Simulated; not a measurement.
**NbVTe2N2 (model structure): convergence and level of theory in optics**

Settings are changed, step by step, from a base run on NbVTe2N2 (model structure). The structure is a model built here, which may or may not match a known phase.

Calculated with an electronic-structure code; DFT, PBE+U, plane-wave PAW, default files, scalar-relativistic, independent-particle optical response without local fields.

## Step 1: Set-up

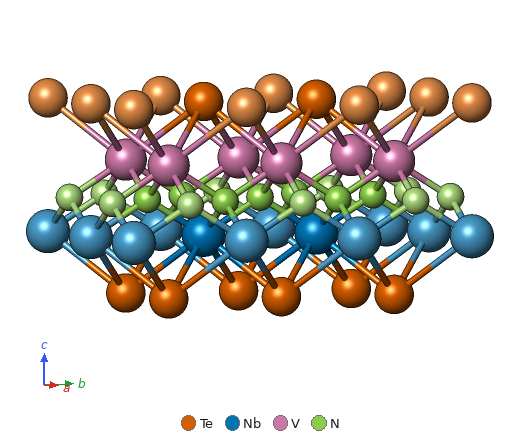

The cell as given, from the side, with the c axis up (tellurium orange, niobium blue, vanadium pink, nitrogen green). 1×2×1 cells are drawn. Some periodic images of atoms are drawn too.

The cell holds 6 atoms: 2 Te, 1 Nb, 1 V and 2 N. Cell: a = 3.537 Å, b = 3.537 Å, c = 35.155 Å, α = 90.0°, β = 90.0°, γ = 90.0°. The Nb of the upper face replaced by V in a single layer of NbTeN. Vacuum lies along c. The height across the vacuum is the one that the program set for its solve, not the one typed.

## Step 2: Relaxation

Spectra hang on bond lengths, so the cell is first brought to its minimum.

This step: DFT, PBE+U, plane-wave PAW, default files, scalar-relativistic, relaxation.

The input, input.yaml:

```yaml
crystal:
  lattice:
    - [3.53670691, 0.0, 0.0]
    - [0.0, 3.53670691, 0.0]
    - [0.0, 0.0, 21.753876]
  atoms:
    - { symbol: Te, position: [0.0, 0.0, 0.36950561] }
    - { symbol: Te, position: [0.5, 0.5, 0.63049439] }
    - { symbol: Nb, position: [0.5, 0.5, 0.45047567] }
    - { symbol: V, position: [0.0, 0.0, 0.54952433], spin: 2.0 }
    - { symbol: "N", position: [0.5, 0.0, 0.5] }
    - { symbol: "N", position: [0.0, 0.5, 0.5] }
  periodic: [true, true, false]
magnetization:
  spin_polarized: true
kpoints:
  mp_grid: { grid: [8, 8, 1] }
scf:
  occupations: { method: fermi_dirac, width: 0.05 }
hamiltonian:
  xc: pbe
  pseudopotentials: { kind: paw }
  hubbard: [{ species: V, l: d, u_eff: 3.25 }]
output:
  forces: true
  stress: true
relax:
  f_tol: 0.02
  max_steps: 50
  cell: {}
```

Command:

```console
$ dft run input.yaml --threads 4 --pin off --max-ram 8192MiB --backend cpu --events-out ev --progress --plain --runs-dir out
```

Numbers of over 12 decimals in the logs are rounded to 6 here.

Output:

```text
[...]
cell:  # Å, volume = 437.0747 Å³
    - [3.526014, 0.0, 0]
    - [0.0, 3.526014, 0.0]
    - [0, 0.0, 35.155035]
  atoms:
    - { symbol: Te, position: [0, 0.0, 0.223620] }
    - { symbol: Te, position: [0.5, 0.5, 0.396739] }
    - { symbol: Nb, position: [0.5, 0.5, 0.281246] }
    - { symbol: V, position: [0, 0.0, 0.337612] }
    - { symbol: N, position: [0.5, 0.0, 0.308589] }
    - { symbol: N, position: [0, 0.5, 0.308589] }
[key lines of the parts left out:]
SCF converged after 10 iterations
Magnetization: 1.7640 μB (34.8820 up, 33.1180 down)
Free energy (F): -22192.301603 eV
Fermi energy:    -5.184764 eV
P = ½ c Tr σ = 0.0002 N/m
```

It took 2.5 min on 4 threads of Arm Neoverse V2, shared host; peak memory 1.3 GiB; 9.8 min of CPU time.

With the open boundary the program solves in a cell lengthened to 35.2 Å along the normal; volumes below are of that cell.

Relaxation path:

```csv
step,energy less that of the first step (eV),largest force component (eV/Å),volume (Å³)
1,0.0000,2.2916,439.73
2,-0.2986,0.6431,438.07
3,-0.3273,0.3342,436.37
4,-0.3321,0.0241,436.90
5,-0.3321,0.0054,437.07
6*,-0.3313,0.0052,437.07
6*,-0.3313,0.0052,437.07
```

Relaxation steps marked * repeat the geometry before them on a plane-wave basis chosen anew for their cell, so energy and pressure can jump there.

Forces are held to the 8 operations that the run works with; a distortion that breaks them can't arise in this run.

| cell as run | before | after | change |
| --- | --- | --- | --- |
| a (Å) | 3.537 | 3.526 | -0.3 % |
| b (Å) | 3.537 | 3.526 | -0.3 % |

The atoms that moved most (Å, along periodic axes as changes of fractional coordinates times the final cell, across vacuum about the mean position):

| atom | dx | dy | dz | length |
| --- | --- | --- | --- | --- |
| Te2 | 0.000 | 0.000 | 0.232 | 0.232 |
| Te1 | 0.000 | 0.000 | -0.177 | 0.177 |
| Nb3 | 0.000 | 0.000 | 0.088 | 0.088 |
| V4 | 0.000 | 0.000 | -0.086 | 0.086 |
| N5 | 0.000 | 0.000 | -0.028 | 0.028 |
| N6 | 0.000 | 0.000 | -0.028 | 0.028 |

Final coordinates:

```xyz
6
Lattice="3.5260 0.0000 0.0000 0.0000 3.5260 0.0000 0.0000 0.0000 35.1550" Properties=species:S:1:pos:R:3
Te    0.0000    0.0000    7.8614
Te    1.7630    1.7630   13.9474
Nb    1.7630    1.7630    9.8872
V     0.0000    0.0000   11.8688
N     1.7630    0.0000   10.8485
N     0.0000    1.7630   10.8485
```

The relaxation ends with a largest force component of 0.0052 eV/Å.

## Step 3: Spectrum

The spectrum is a sum over vertical transitions between filled and empty bands at the fixed density, so many empty bands are needed.

This step: DFT, PBE+U, plane-wave PAW, default files, scalar-relativistic, independent-particle optical response without local fields.

The input, input.yaml:

```yaml
crystal:
  lattice:
    - [3.5260141547, 0.0, 0.0]
    - [0.0, 3.5260141547, 0.0]
    - [0.0, 0.0, 35.155035115]
  atoms:
    - { symbol: Te, position: [0.0, 0.0, 0.223620469] }
    - { symbol: Te, position: [0.5, 0.5, 0.3967386719] }
    - { symbol: Nb, position: [0.5, 0.5, 0.2812456934] }
    - { symbol: V, position: [0.0, 0.0, 0.3376124329], spin: 2.0 }
    - { symbol: "N", position: [0.5, 0.0, 0.3085888179] }
    - { symbol: "N", position: [0.0, 0.5, 0.3085888179] }
  periodic: [true, true, false]
magnetization:
  spin_polarized: true
kpoints:
  mp_grid: { grid: [10, 10, 1] }
scf:
  occupations: { method: fermi_dirac, width: 0.1 }
hamiltonian:
  xc: pbe
  pseudopotentials: { kind: paw }
  hubbard: [{ species: V, l: d, u_eff: 3.25 }]
output:
  optics:
    e_range: [0, 12]
    de: 0.05
    sigma: 0.1
    drude_damping: 0.05
    nscf_kmesh: { grid: [14, 14, 1] }
    bands: { spectra_wanted_up_to: 12 }
```

Output:

```text
[...]
Crystal: 6 atoms, lattice volume = 437.075 Å³
Basis set: ecut = 420 eV, 8529 PW (Γ)
Bands: 42, of which v1, the nominal top of the filled ones, is band 34 counted from 1 (33 counted from 0)
[...]
k-points: 21 of 100
[...]
SCF 1 converged in 35 iterations: F = -22192.363864 eV  dr2 = 5.44e-12
[...]
SCF converged after 35 iterations
Magnetization: 1.7744 μB (34.8872 up, 33.1128 down)
[...]
Free energy (F): -22192.363864 eV
[...]
Fermi energy:    -5.118391 eV
[...]
(head of the table of spectra)
# intraband_term = drude
# n_periodic_directions = 2
# eps1_interband_at_0(xx yy zz xy xz yz) = 41.417508 41.417508 5.005103 0.000000 0.000000 0.000000
# eps1_interband_at_0_completed(xx yy zz) = 41.444971 41.444971 5.035578
# k_sum = mesh_cells
# eps2_relative_error = 0.0010
# drude_weight_relative_error = 0.0071
# eps1_interband_at_0_relative_error = 0.0051
# f_sum_interband_n_eff(xx yy zz) = 37.165738 37.165738 39.327589
# f_sum_interband_n_eff_momentum_only(xx yy zz) = 28.376934 28.376934 30.233458
# fermi_ev = -5.131140
# fermi_mp_grid = 14 14 1
# fermi_mp_shift = 0 0 0
# occupation_method = fermi_dirac
# smearing_width_ev = 1e-1
# drude_damping_ev = 5e-2
# drude_plasma_energy_squared_ev2(xx yy zz xy xz yz) = 10.087028 10.087028 0.000000 0.000000 0.000000 0.000000
# drude_plasma_energy_ev(xx yy zz) = 3.176008 3.176008 0.000000
# f_sum_intraband_n_eff(xx yy zz) = 3.197454 3.197454 0.000000
# f_sum_n_eff(xx yy zz) = 40.363192 40.363192 39.327589 of n_electrons = 68.000000
```

It took 8.8 min on 4 threads; peak memory 4.3 GiB.

Numbers from this step:

- magnetization: 1.774 μB
- absolute magnetization: 2.491 μB
- site moments: -1.72e-4, -0.1354, 0.07238, 1.506, -0.07819, -0.07819 μB
- strongest absorbance peak: 4.124 eV
- peak absorbance: 19.24 %
- bands summed: 116
- spectra valid up to: 20.60 eV
- program's estimate of the k-sum error in Im epsilon: 0.1 %
- electrons in the f-sum: 40.36

The absorbance of the free sheet, E ∥ x or y by photon energy; read off at these points:

```csv
photon energy (eV),"absorbance of the free sheet, E ∥ x or y (%)"
0.50,5.46
1.00,4.09
1.50,8.02
2.00,8.05
2.50,10.3
3.00,16.7
3.50,15.2
4.00,17.8
4.10,19.2
4.50,16.4
5.00,12.4
5.50,12.8
6.00,13.7
6.50,12.6
7.00,14.5
7.35,16.1
7.50,15.2
8.00,15.6
8.15,16.5
8.50,14.3
9.00,14.7
9.10,15.3
9.50,9.95
10.00,9.17
10.50,7.37
11.00,6.62
11.50,7.01
12.00,7.32
```

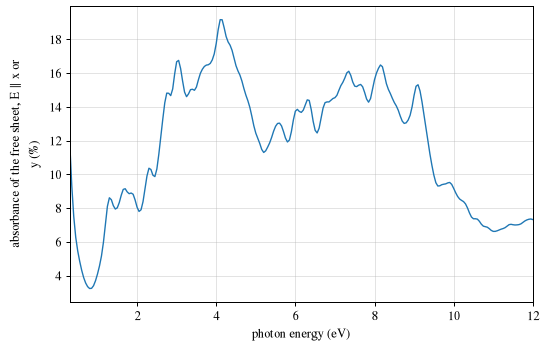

Absorbance of the free sheet, E ∥ x or y against photon energy.

## Step 4: Functional PBEsol

Another local or semilocal functional on the same cell shows how much of the result is the choice of functional.

This step: DFT, PBEsol+U, plane-wave PAW, default files, scalar-relativistic, independent-particle optical response without local fields.

Changes to input.yaml since step 3:

```diff
@@ -20,3 +20,3 @@
 hamiltonian:
-  xc: pbe
+  xc: pbesol
   pseudopotentials: { kind: paw }
```

Output:

```text
[...]
Crystal: 6 atoms, lattice volume = 437.075 Å³
Basis set: ecut = 420 eV, 8529 PW (Γ)
Bands: 42, of which v1, the nominal top of the filled ones, is band 34 counted from 1 (33 counted from 0)
[...]
k-points: 21 of 100
[...]
SCF 1 converged in 34 iterations: F = -21940.618630 eV  dr2 = 3.63e-12
[...]
SCF converged after 34 iterations
Magnetization: 1.7519 μB (34.8759 up, 33.1241 down)
[...]
Free energy (F): -21940.618630 eV
[...]
Fermi energy:    -5.159656 eV
[...]
(head of the table of spectra)
# intraband_term = drude
# n_periodic_directions = 2
[...]
# eps1_interband_at_0_completed(xx yy zz) = 42.668344 42.668344 5.201902
# k_sum = mesh_cells
# eps2_relative_error = 0.0011
# drude_weight_relative_error = 0.0066
# eps1_interband_at_0_relative_error = 0.0066
# f_sum_interband_n_eff(xx yy zz) = 37.396727 37.396727 39.437455
# f_sum_interband_n_eff_momentum_only(xx yy zz) = 28.611098 28.611098 30.373716
# fermi_ev = -5.171332
# fermi_mp_grid = 14 14 1
# fermi_mp_shift = 0 0 0
# occupation_method = fermi_dirac
# smearing_width_ev = 1e-1
# drude_damping_ev = 5e-2
[...]
# drude_plasma_energy_ev(xx yy zz) = 3.115301 3.115301 0.000000
# f_sum_intraband_n_eff(xx yy zz) = 3.076388 3.076388 0.000000
# f_sum_n_eff(xx yy zz) = 40.473116 40.473116 39.437455 of n_electrons = 68.000000
```

Elapsed: 8 min, on 4 threads; peak memory 4.3 GiB; 29 min of CPU time.

This step gave:

```
magnetization                                       : 1.752 μB
absolute magnetization                              : 2.515 μB
site moments                                        : 0.001590, -0.1425, 0.07477, 1.493, -0.08474, -0.08474 μB
strongest absorbance peak                           : 4.156 eV
peak absorbance                                     : 19.18 %
spectra valid up to                                 : 20.56 eV
program's estimate of the k-sum error in Im epsilon : 0.11 %
electrons in the f-sum                              : 40.47
```

The absorbance of the free sheet has structure finer than the step of the table below, so its rows give means over 1 eV, whole bins alone (the curve runs from 0.3 to 12 eV). Peaks (eV: height): base run 3.0: 16.8, 4.1: 19.2, 6.3: 14.4, 8.2: 16.5, 9.1: 15.3; functional PBEsol 4.2: 19.2, 6.3: 14.6, 7.3: 16.1, 8.2: 16.8, 9.1: 14.8.

The runs together. Absorbance of the free sheet against photon energy; means over each step:

| photon energy (eV) | base run (%) | functional PBEsol (%) |
| --- | --- | --- |
| 1 | 5.42 | 6.15 |
| 2 | 9.01 | 9.50 |
| 3 | 14.7 | 14.9 |
| 4 | 17.2 | 17.2 |
| 5 | 13.3 | 13.3 |
| 6 | 13.2 | 13.2 |
| 7 | 14.6 | 14.6 |
| 8 | 15.3 | 15.3 |
| 9 | 13.4 | 13.4 |
| 10 | 8.85 | 8.88 |
| 11 | 6.91 | 6.90 |

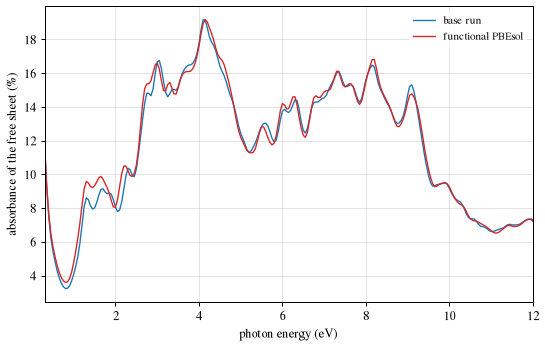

Absorbance of the free sheet, plotted against photon energy.

The strongest peak goes from 4.12 to 4.16 eV, at about the same cost.

## Step 5: One more variant

In this try the input is made faulty on purpose, to show what that does.

This step: DFT, PBE+U, plane-wave PAW, default files, scalar-relativistic, independent-particle optical response without local fields.

Changes to input.yaml since step 4:

```diff
@@ -19,4 +19,5 @@
   occupations: { method: fermi_dirac, width: 0.1 }
+  max_iter: 60
 hamiltonian:
-  xc: pbesol
+  xc: pbe
   pseudopotentials: { kind: paw }
@@ -31 +32,2 @@
     bands: { spectra_wanted_up_to: 12 }
+    scissors: -12.0
```

Output:

```text
Te: projections on atomic orbitals take those of the free atom [Kr] 4d10 5s2 5p4, of charge +0.00 (hamiltonian.pseudopotentials.projection_atoms); the dataset's partial waves leave at most 7.8e-6 of an orbital's norm unspanned inside its sphere
Nb: projections on atomic orbitals take those of the free atom [Ar 3d10] 4s2 4p6 4d4 5s1, of charge +0.00 (hamiltonian.pseudopotentials.projection_atoms); the dataset's partial waves leave at most 4.9e-6 of an orbital's norm unspanned inside its sphere
V: projections on atomic orbitals take those of the free atom [Ne] 3s2 3p6 3d3 4s2, of charge +0.00 (hamiltonian.pseudopotentials.projection_atoms); the dataset's partial waves leave at most 5.8e-7 of an orbital's norm unspanned inside its sphere
N: projections on atomic orbitals take those of the free atom [He] 2s2 2p3, of charge +0.00 (hamiltonian.pseudopotentials.projection_atoms); the dataset's partial waves leave at most 9.3e-9 of an orbital's norm unspanned inside its sphere
Engine: dft, aarch64-unknown-linux-gnu
Pseudopotentials: kind: paw
Pseudopotential: Te, paw, valence charge 16, recommended cutoff 420 eV (normal), Te.paw
Pseudopotential: Nb, paw, valence charge 13, recommended cutoff 420 eV (normal), Nb.paw
Pseudopotential: V, paw, valence charge 13, recommended cutoff 420 eV (normal), V.paw
Pseudopotential: N, paw, valence charge 5, recommended cutoff 420 eV (normal), N.paw
Functional definition: PBE
  parameter kappa = 0.804
  parameter beta = 0.066725
  exchange = pbe_x(kappa = kappa, mu = beta*pi^2/3)
  correlation = pbe_c(beta = beta)
Crystal: 6 atoms, lattice volume = 437.075 Å³
Basis set: ecut = 420 eV, 8529 PW (Γ)
Bands: 42, of which v1, the nominal top of the filled ones, is band 34 counted from 1 (33 counted from 0)
Symmetry: 8 space group operations
Space group: P4mm (ITA 99), of the structure as read, at distance tolerance 7.6e-5 Å
Magnetic group: BNS 99.163 (UNI 823), of the structure as read, at distance tolerance 7.6e-5 Å
k-points: 21 of 100
Non-local potential: Te, projectors of the file, l = 0: 2, l = 1: 2, l = 2: 2, l = 3: 2
Non-local potential: Nb, projectors of the file, l = 0: 3, l = 1: 2, l = 2: 2, l = 3: 1
Non-local potential: V, projectors of the file, l = 0: 3, l = 1: 2, l = 2: 3, l = 3: 1
Non-local potential: N, projectors of the file, l = 0: 2, l = 1: 2, l = 2: 1
PAW form: soft (Blöchl's): semilocal exchange-correlation on the pseudo side does not see the compensation charge
PAW one-centre angular grid: Te, 590 points (default); XC on 64 Gauss nodes
PAW one-centre angular grid: Nb, 590 points (default); XC on 64 Gauss nodes
PAW one-centre angular grid: V, 590 points (default); XC on 64 Gauss nodes
PAW one-centre angular grid: N, 110 points (default); XC on 64 Gauss nodes
Initial density: superposition of atomic densities (neutral atoms: chi_scale 0, normalization atom)
Starting moments: Σ|m| = 2 μB on 1 of 6 sites
[...]
preconditioner: auto → none  [metal: Δε(μ)=0.056 eV  Ē_g=7.519 eV  σ=0.100 eV  W_gap=0.14  n_scr=66 (ndim 8)  ℏωp=9.4 eV  f_vac=0.712  D(μ)=3.59/eV (n_scr^D=12)  sad-step TF]
SCF iter   2: F=—  HF=-22193.818128 eV  |F-HF|=—  |Δ(HF+E_count)|=    7.48e0  Δρ=1.62e-2 (↑1.42e-2 ↓1.62e-2)  dr2=1.31e1  dr2_m=2.15e-2  M=2.094 μB ∫|m|=3.055 μB  β_m=0.30  ethr=3.10e-3  ⟨swp⟩=4.1  Hψ=4386  notcnv=0  defer=1
SCF iter   3: F=—  HF=-22194.337319 eV  |F-HF|=—  |Δ(HF+E_count)|=   5.19e-1  Δρ=3.80e-2 (↑3.80e-2 ↓1.31e-2)  dr2=3.39e1  dr2_m=1.28e0  M=0.776 μB ∫|m|=1.672 μB  β_m=0.30  ethr=3.10e-3  ⟨swp⟩=6.3  Hψ=4893  notcnv=0  defer=13
SCF iter   4: F=—  HF=-22192.238749 eV  |F-HF|=—  |Δ(HF+E_count)|=    2.10e0  Δρ=1.06e-2 (↑1.06e-2 ↓6.79e-3)  dr2=2.68e0  dr2_m=4.04e-2  M=1.794 μB ∫|m|=2.869 μB  β_m=1.00  ethr=3.10e-3  ⟨swp⟩=5.3  Hψ=4143  notcnv=0  defer=25
SCF iter   5: F=—  HF=-22193.456257 eV  |F-HF|=—  |Δ(HF+E_count)|=    1.22e0  Δρ=1.11e-2 (↑1.11e-2 ↓8.10e-3)  dr2=4.40e1  dr2_m=2.45e-2  M=1.907 μB ∫|m|=2.877 μB  β_m=1.00  ethr=3.10e-3  ⟨swp⟩=4.4  Hψ=3582  notcnv=0  defer=10
SCF iter   6: F=—  HF=-22192.348697 eV  |F-HF|=—  |Δ(HF+E_count)|=    1.11e0  Δρ=7.18e-3 (↑7.18e-3 ↓3.79e-3)  dr2=2.51e0  dr2_m=4.98e-2  M=1.699 μB ∫|m|=2.695 μB  β_m=0.30  ethr=3.10e-3  ⟨swp⟩=4.2  Hψ=3818  notcnv=0  defer=18
SCF iter   7: F=—  HF=-22192.292071 eV  |F-HF|=—  |Δ(HF+E_count)|=   5.66e-2  Δρ=2.81e-3 (↑2.77e-3 ↓2.81e-3)  dr2=2.01e-1  dr2_m=4.33e-3  M=1.775 μB ∫|m|=2.737 μB  β_m=1.00  ethr=3.10e-3  ⟨swp⟩=2.9  Hψ=2866  notcnv=0  defer=22
SCF iter   8: F=—  HF=-22192.327449 eV  |F-HF|=—  |Δ(HF+E_count)|=   3.54e-2  Δρ=2.65e-3 (↑2.65e-3 ↓1.62e-3)  dr2=1.76e-1  dr2_m=6.76e-3  M=1.709 μB ∫|m|=2.659 μB  β_m=0.30  ethr=2.96e-4  ⟨swp⟩=3.6  Hψ=3568  notcnv=0  defer=23
SCF iter   9: F=—  HF=-22192.327818 eV  |F-HF|=—  |Δ(HF+E_count)|=   3.69e-4  Δρ=1.35e-3 (↑1.35e-3 ↓8.07e-4)  dr2=2.38e-2  dr2_m=1.10e-3  M=1.749 μB ∫|m|=2.661 μB  β_m=1.00  ethr=2.59e-4  ⟨swp⟩=2.7  Hψ=3152  notcnv=0  defer=24
[...]
spin-set hold released at iteration 11 (site moments contracting): the magnetisation degrees of freedom join the quasi-Newton model from the next iteration; the mixer history was flushed
[...]
SCF iter  31: F=—  HF=-22192.363864 eV  |F-HF|=—  |Δ(HF+E_count)|=  8.00e-11  Δρ=4.24e-8 (↑4.24e-8 ↓3.96e-8)  dr2=1.93e-10  dr2_m=2.61e-12  M=1.774 μB ∫|m|=2.490 μB  β_m=0.33  ethr=1.00e-12  ⟨swp⟩=2.4  Hψ=2314  notcnv=0  defer=25
SCF iter  32: F=—  HF=-22192.363864 eV  |F-HF|=—  |Δ(HF+E_count)|=  7.28e-11  Δρ=4.72e-8 (↑4.72e-8 ↓1.56e-8)  dr2=3.88e-10  dr2_m=2.56e-12  M=1.774 μB ∫|m|=2.490 μB  β_m=0.22  ethr=1.00e-12  ⟨swp⟩=2.2  Hψ=2209  notcnv=0  defer=25
SCF iter  33: F=—  HF=-22192.363864 eV  |F-HF|=—  |Δ(HF+E_count)|=  3.64e-10  Δρ=2.83e-8 (↑2.83e-8 ↓1.32e-8)  dr2=5.77e-11  dr2_m=1.39e-12  M=1.774 μB ∫|m|=2.490 μB  β_m=0.39  ethr=1.00e-12  ⟨swp⟩=1.8  Hψ=1904  notcnv=0  defer=25
SCF iter  34: F=—  HF=-22192.363864 eV  |F-HF|=—  |Δ(HF+E_count)|=  1.27e-10  Δρ=2.17e-8 (↑2.17e-8 ↓9.00e-9)  dr2=1.85e-11  dr2_m=7.77e-13  M=1.774 μB ∫|m|=2.490 μB  β_m=0.41  ethr=1.00e-12  ⟨swp⟩=1.9  Hψ=2049  notcnv=0  defer=25
SCF iter  35: F=-22192.363864 eV  HF=-22192.363864 eV  |F-HF|=1.60e-10  |Δ(HF+E_count)|=  4.98e-10  Δρ=1.71e-8 (↑1.71e-8 ↓6.98e-9)  dr2=5.44e-12  dr2_m=3.29e-13  M=1.774 μB ∫|m|=2.490 μB  ethr=1.00e-12  ⟨swp⟩=9.1  Hψ=6261  notcnv=0
SCF 1 converged in 35 iterations: F = -22192.363864 eV  dr2 = 5.44e-12
[...]
NSCF: frozen V_eff on 36 k-points
```

The job ended after 5.2 min (4 threads; peak memory 5.2 GiB).

The run was cut off at the time limit after its SCF cycle had converged; no result of it is taken.

The fault put into the input: a negative scissors shift larger than the direct gap (output.optics.scissors = -12.0).

The base run's input doesn't have this fault.

(Continued in part 2 of 2.)

[Logs are printed without paths, hosts, clocks, repeated set-up lines and the standing remarks that a program may print on its own settings, such as how far it seeks lower states.]

[Hosts, paths, dates, database ids (printed as entryN), source tags and the programs' standing remarks are cut or masked in the printed files.]
